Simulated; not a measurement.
# LiBr: why a crystal expands when it is heated

LiBr, cubic, space group Fm3̄m (No. 225). Phonons at six volumes (LDA) give the vibrational free energy that is added to the static energy. Triangles mark the minima; the curves are shifted so that they don't overlap.

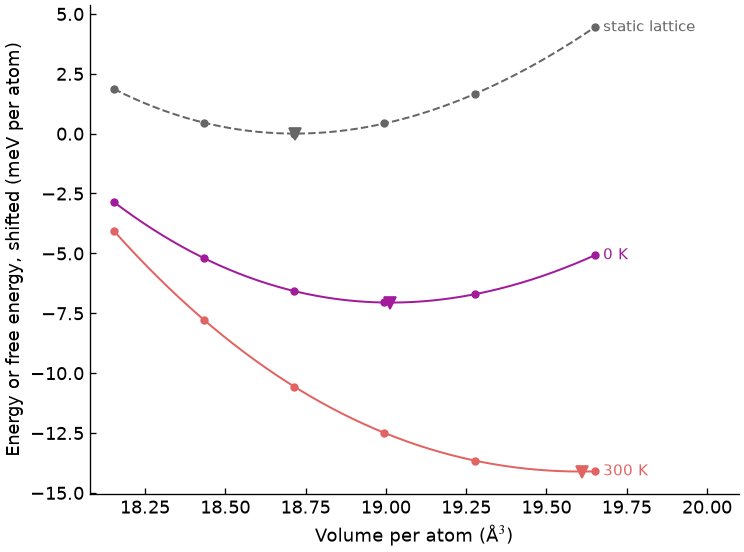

Zero-point vibrations alone move the best volume from 18.72 to 19.01 Å³ per atom, by 1.58 %. At 300 K the minimum lies at 19.61 Å³, 3.1 % above that at 0 K. Where phonons soften on expansion, a larger volume gains entropy, and with temperature that outweighs the elastic cost.

Values given without a source come from calculations.

The run (DFPT phonons, LDA, LiBr, 2 atoms, k-mesh 8×8×8, cutoff 420 eV, q-mesh 4×4×4) took 67 s on 4 threads of Arm Neoverse N1, shared host.
